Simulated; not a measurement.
# C3H4F4O: inputs that go wrong

3 inputs were typed for C3H4F4O. Each is run as it stands; the log then has to tell whether the result can be used.

Computed with an electronic-structure code, Gaussian basis. Level: the settings change from run to run.

## Step 1: The geometry

An earlier PBE0-D4 in a triple-zeta def2 set relaxation fixed the geometry.

SMILES `FCCOC(F)(F)F`, 12 atoms, charge 0, spin multiplicity 1.

Atoms are counted from 1 here; the program's logs count them from 0.

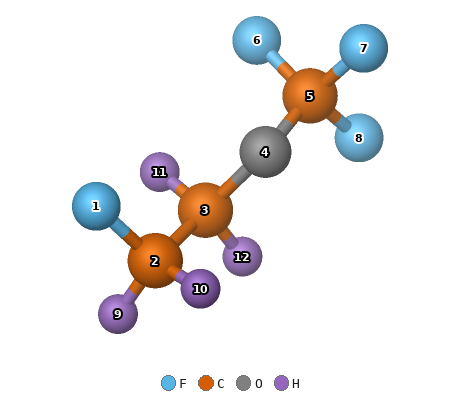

The structure; fluorine blue, carbon orange, oxygen grey, hydrogen purple; atoms are numbered from 1 in the order of the file.

As a file:

```xyz
12

F     1.2199    0.8324    1.9890
C     1.3815   -0.2311    1.1310
C     0.1249   -0.4823    0.3550
O    -0.0347    0.5806   -0.5843
C    -1.1748    0.5782   -1.2807
F    -2.2577    0.6933   -0.4998
F    -1.1539    1.5997   -2.1178
F    -1.3385   -0.5483   -1.9928
H     1.6222   -1.1193    1.7231
H     2.2128   -0.0051    0.4574
H    -0.7345   -0.5177    1.0297
H     0.2096   -1.4357   -0.1758
```

## Step 2: Attempt 1

Contents of in.yaml:

```yaml
crystal:
  periodic: [true, true, true]
  atoms:
    - {symbol: F, position_ang: [1.219947, 0.832395, 1.989002]}
    - {symbol: C, position_ang: [1.381519, -0.231096, 1.130974]}
    - {symbol: C, position_ang: [0.124901, -0.482275, 0.355048]}
    - {symbol: O, position_ang: [-0.034670, 0.580574, -0.584298]}
    - {symbol: C, position_ang: [-1.174791, 0.578230, -1.280651]}
    - {symbol: F, position_ang: [-2.257666, 0.693344, -0.499794]}
    - {symbol: F, position_ang: [-1.153915, 1.599734, -2.117801]}
    - {symbol: F, position_ang: [-1.338496, -0.548285, -1.992797]}
    - {symbol: H, position_ang: [1.622239, -1.119296, 1.723109]}
    - {symbol: H, position_ang: [2.212773, -0.005128, 0.457394]}
    - {symbol: H, position_ang: [-0.734543, -0.517713, 1.029652]}
    - {symbol: H, position_ang: [0.209601, -1.435681, -0.175837]}
basis:
  gaussian: {orbitals: cc-pVTZ}
magnetization: {spin_polarized: true, initial_magnetization: 0}
hamiltonian: {xc: {name: HSE06}}
scf: {lower_state_search: off}
```

On the command line:

```console
$ dft run in.yaml --threads 4 --pin off --events-out ev --progress --plain --max-ram 11315MiB
```

Standard output:

```text
Error: YAML parse error: error: line 2 column 3: crystal: missing field `lattice` (a structure is typed as `lattice` and `atoms`, a molecule's as `atoms` in Å alone, or read from a run's directory, `checkpoint`)
 --> <input>:2:3
  |
1 | crystal:
2 |   periodic: [true, true, true]
  |   ^ crystal: missing field `lattice` (a structure is typed as `lattice` and `atoms`, a molecule's as `atoms` in Å alone, or read from a run's directory, `checkpoint`)
3 |   atoms:
4 |     - {symbol: F, position_ang: [1.219947, 0.832395, 1.989002]}
  |
```

Wall time 0.05 s (4 threads of Arm Neoverse V2, shared host).

**Diagnosis.** The program refused the input. The molecule is marked periodic without a cell. Fix: set periodic to false, or give a lattice.

## Step 3: Attempt 2

Contents of in.yaml:

```yaml
crystal:
  periodic: [false, false, false]
  atoms:
    - {symbol: F, position_ang: [1.213001, 0.825944, 1.983527]}
    - {symbol: C, position_ang: [1.357923, -0.223141, 1.154333]}
    - {symbol: C, position_ang: [0.134906, -0.458154, 0.280715]}
    - {symbol: O, position_ang: [0.045636, 0.521649, -0.609868]}
    - {symbol: C, position_ang: [-1.191376, 0.538556, -1.272157]}
    - {symbol: F, position_ang: [-2.225269, 0.646277, -0.537240]}
    - {symbol: F, position_ang: [-1.173102, 1.610667, -2.140108]}
    - {symbol: F, position_ang: [-1.329462, -0.513979, -1.991670]}
    - {symbol: H, position_ang: [1.626683, -1.130394, 1.686878]}
    - {symbol: H, position_ang: [2.225198, 0.006184, 0.463216]}
    - {symbol: H, position_ang: [-0.777101, -0.465411, 1.015791]}
    - {symbol: H, position_ang: [0.238090, -1.408638, -0.179662]}
basis:
  gaussian: {orbitals: pcseg-2, final_grid: {core_spheres: 8, valence_spheres: 7, degree: 23}}
magnetization: {spin_polarized: true, initial_magnetization: 2}
hamiltonian: {xc: {name: M06-2X}}
output: {forces: true}
```

Launched as before.

Standard output:

```text
Error: YAML parse error: error: line 19 column 19: hamiltonian.xc: no functional is named "M06-2X"; the names, which are not case-sensitive, are SVWN5, SPW92, PBE, PBE0, PBEsol, revPBE, revPBE0, RPBE, rPW86-PBE, HSE06, wPBEh, LC-wPBE, HISS, HF, BLYP, B3LYP, B3LYP5, BHLYP, CAM-B3LYP, r2SCAN, r2SCANh, r2SCAN0, r2SCAN50, B97, wB97, wB97X, wB97X-V, B97M-V, wB97M-V, B2PLYP, B2GP-PLYP, PBE0-DH, PBE-QIDH
  --> <input>:19:19
   |
17 |   gaussian: {orbitals: pcseg-2, final_grid: {core_spheres: 8, valence_spheres: 7, d…
18 | magnetization: {spin_polarized: true, initial_magnetization: 2}
19 | hamiltonian: {xc: {name: M06-2X}}
   |                   ^ hamiltonian.xc: no functional is named "M06-2X"; the names, which are not case-sensitive, are SVWN5, SPW92, PBE, PBE0, PBEsol, revPBE, revPBE0, RPBE, rPW86-PBE, HSE06, wPBEh, LC-wPBE, HISS, HF, BLYP, B3LYP, B3LYP5, BHLYP, CAM-B3LYP, r2SCAN, r2SCANh, r2SCAN0, r2SCAN50, B97, wB97, wB97X, wB97X-V, B97M-V, wB97M-V, B2PLYP, B2GP-PLYP, PBE0-DH, PBE-QIDH
20 | output: {forces: true}
   |
```

Wall time 0.05 s (4 threads of Arm Neoverse V2, shared host).

**Diagnosis.** Refused before any calculation. The method's name isn't one that the program takes here. It also asks for charge 0 and multiplicity 3, another species or state than the molecule above. Its coordinates are also moved off the relaxed structure (shortest distance 1.06 Å, against 1.09 Å), and have to be restored too. To mend it, name a functional that the program knows, and set charge and spin to those of the species named.

## Step 4: Attempt 3

Contents of in.yaml:

```yaml
crystal:
  periodic: [false, false, false]
  atoms:
    - {symbol: F, position_ang: [2.683884, 1.831268, 4.375804]}
    - {symbol: C, position_ang: [3.039343, -0.508411, 2.488142]}
    - {symbol: C, position_ang: [0.274782, -1.061006, 0.781105]}
    - {symbol: O, position_ang: [-0.076275, 1.277262, -1.285456]}
    - {symbol: C, position_ang: [-2.584540, 1.272105, -2.817433]}
    - {symbol: F, position_ang: [-4.966865, 1.525356, -1.099547]}
    - {symbol: F, position_ang: [-2.538613, 3.519414, -4.659162]}
    - {symbol: F, position_ang: [-2.944691, -1.206227, -4.384154]}
    - {symbol: H, position_ang: [3.568927, -2.462451, 3.790839]}
    - {symbol: H, position_ang: [4.868101, -0.011282, 1.006267]}
    - {symbol: H, position_ang: [-1.615995, -1.138968, 2.265234]}
    - {symbol: H, position_ang: [0.461122, -3.158498, -0.386841]}
basis:
  gaussian: {orbitals: cc-pVTZ-DK}
hamiltonian: {xc: {name: PBE0}}
output: {forces: true}
```

The command is unchanged.

Standard output (excerpt; [...] marks lines left out):

```text
Functional definition: PBE0
  name "PBE0"
  cite "Adamo & Barone, J. Chem. Phys. 110, 6158 (1999) doi:10.1063/1.478522"
  cite "Perdew, Burke & Ernzerhof, Phys. Rev. Lett. 77, 3865 (1996) doi:10.1103/PhysRevLett.77.3865"
  parent pbe
[...]
1513 factors; their error is unknown
[...]
mean field -16033.64089662 eV, -589.2254349585 hartree, gradient 2.8e-6 eV, S^2 0.000000; 10 other end points of the search recorded, 0 dependent functions left out
[...]
reference -16033.64093915 eV, -589.2254365217 hartree; 33, 33 occupied and 263, 263 virtual orbitals, 1513 factors
Total energy: -16033.64093915 eV, -589.2254365217 hartree
Relativity: scalar
Atom 0 at     2.683884     1.831268     4.375804 Å, force     0.102572    -0.906997    -0.729170 eV/Å
Atom 1 at     3.039343    -0.508411     2.488142 Å, force     1.751596    -0.483247     0.172299 eV/Å
Atom 2 at     0.274782    -1.061006     0.781105 Å, force    -1.212137    -1.653535     0.479730 eV/Å
Atom 3 at    -0.076275     1.277262    -1.285456 Å, force    -0.662260    -0.387259    -0.135169 eV/Å
Atom 4 at    -2.584540     1.272105    -2.817433 Å, force    -0.713537     0.222025    -0.621971 eV/Å
Atom 5 at    -4.966865     1.525356    -1.099547 Å, force     1.213507    -0.144261    -0.787610 eV/Å
Atom 6 at    -2.538613     3.519414    -4.659162 Å, force     0.004047    -1.281795     1.051904 eV/Å
Atom 7 at    -2.944691    -1.206227    -4.384154 Å, force     0.239308     1.217447     0.819483 eV/Å
Atom 8 at     3.568927    -2.462451     3.790839 Å, force    -0.495437     1.782093    -1.175462 eV/Å
Atom 9 at     4.868101    -0.011282     1.006267 Å, force    -1.699634    -0.437867     1.408821 eV/Å
Atom 10 at    -1.615995    -1.138968     2.265234 Å, force     1.722027     0.093609    -1.513364 eV/Å
Atom 11 at     0.461122    -3.158498    -0.386841 Å, force    -0.250051     1.979789     1.030511 eV/Å
Dipole moment:     2.408976    -2.129889     1.671634 e Å
```

Wall time 66 s (4 threads of Arm Neoverse V2, shared host); peak memory 0.99 GiB.

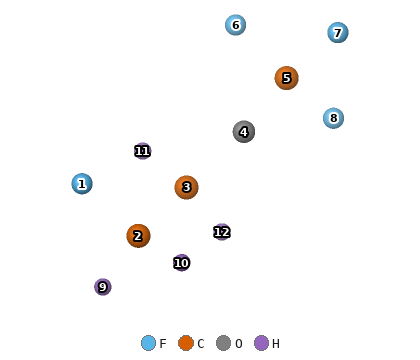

The geometry of this input.

Diagnosis: The run converged, but a converged run isn't a right one. The geometry is stretched to more than twice its size. The shortest distance is 2.40 Å (C3–H11), against 1.09 Å in the relaxed molecule. Its energy is no property of the relaxed molecule. Cure: use the relaxed coordinates.

## Step 5: Summary

| attempt | level | ended | cause | time |
| --- | --- | --- | --- | --- |
| 1 | HSE06/cc-pVTZ | refused | the molecule is marked periodic without a cell | 0.05 s |
| 2 | M06-2X/pcseg-2 | refused | the method's name isn't one that the program takes here | 0.05 s |
| 3 | PBE0/cc-pVTZ-DK | converged | the geometry is stretched to more than twice its size | 66 s |

2 refused, 1 converged. A refusal costs next to no computing time. The dangerous case is the input that converges on a wrong geometry, charge, spin, basis or grid: often only a look at the input shows it.
